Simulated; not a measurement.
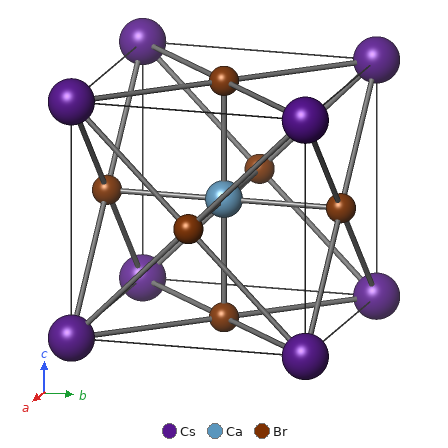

System: CsCaBr₃, space group Pm-3m (No. 221). The picture shows the cell.

Starting cell:
```
CELL_PARAMETERS angstrom
5.70663 0.00000 0.00000
0.00000 5.70663 0.00000
0.00000 0.00000 5.70663
ATOMIC_POSITIONS crystal
Cs 0.00000 0.00000 0.00000
Ca 0.50000 0.50000 0.50000
Br 0.50000 0.00000 0.50000
Br 0.00000 0.50000 0.50000
Br 0.50000 0.50000 0.00000
```

Computed with an electronic-structure code: Born effective charges by linear response at the zone centre, in units of the proton charge, Cartesian axes of the given cell; DFT, PBE, plane waves, PAW. Level: PBE, no spin polarisation.

- periodic directions: 3
- potentials: PAW
- wave cutoff: 420 eV
- k mesh: 4×4×4

Describe the result: the mean Born effective charge of each atom. The cases: Cs; Ca; Br 1; Br 2; Br 3.

The largest in size is that of Ca, 2.49 e, and the charges add up to 0.00 e. Br 1, Br 2 and Br 3 are equally anisotropic; for Br 1: its diagonal components run from −2.04 to −0.89 e.

| atom | mean Born effective charge (e) | Born charge xx (e) | Born charge zz (e) |
| --- | --- | --- | --- |
| Cs | 1.345 | 1.345 | 1.345 |
| Ca | 2.487 | 2.487 | 2.487 |
| Br 1 | −1.277 | −0.893 | −0.893 |
| Br 2 | −1.277 | −2.045 | −0.893 |
| Br 3 | −1.277 | −0.893 | −2.045 |

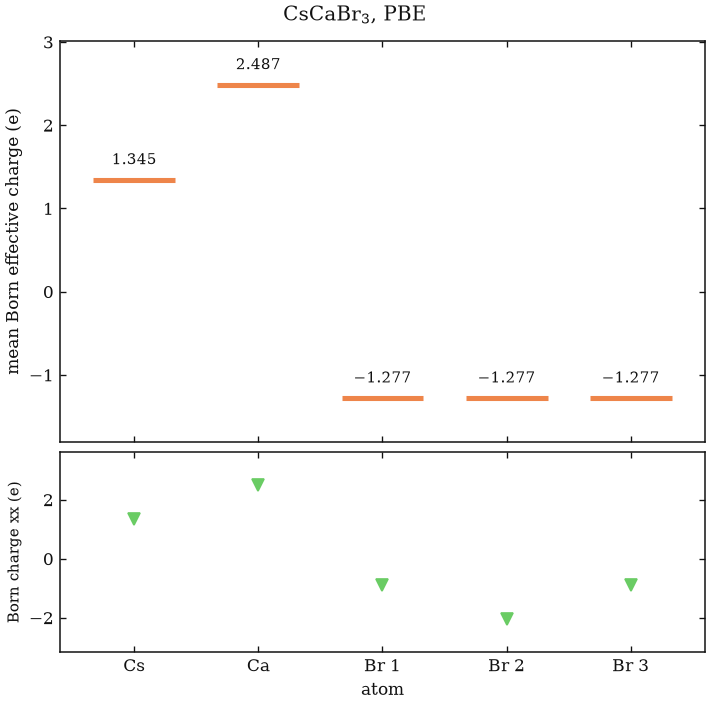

The run behind this (5 atoms in its input) took 14 s (wall time) on 4 threads of Arm Neoverse V2, with a peak memory of 0.77 GiB. Command: `dft run input.yaml --threads 4 --pin off --max-ram 5529MiB --backend cpu --events-out ev --progress --plain --runs-dir out`. The host was shared with other jobs. The program was a development build.
